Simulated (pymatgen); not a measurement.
# What a change of the lattice constants does to the lines of K₂MoS₂O₂

K₂MoS₂O₂ (space group C2/c, No. 15), a = 11.545 Å, b = 7.170 Å, c = 10.052 Å and β = 122.6° (computed by DFT). Kinematic patterns for X-rays of 1.2737 Å, computed for this cell and for copies with all axes scaled by +0.5 % and +2.0 %.

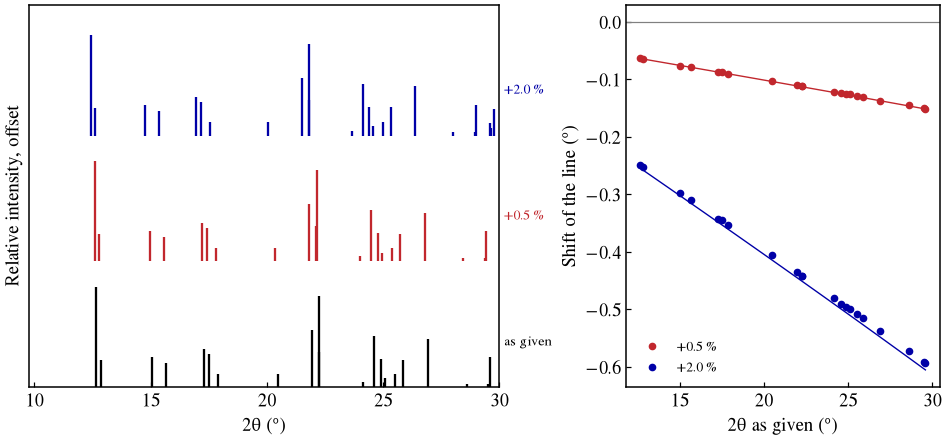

When every axis grows by 2.0 %, (110) at 12.67° moves by −0.25° and (204̄) at 29.58° by −0.59°. Differentiating Bragg's law gives Δ(2θ) = −2 tan θ · Δd/d (the curves on the right), so the same strain shifts lines at high angles most. That's why lattice constants are best taken from them. The structure is taken as given: this run doesn't tell whether it is the form that the compound takes at room conditions.

Measured cost of the runs behind these results (pymatgen, X-ray powder pattern, K2MoS2O2): 2 runs, 1.2 s each, on 1 thread of Arm Neoverse V2, shared host.
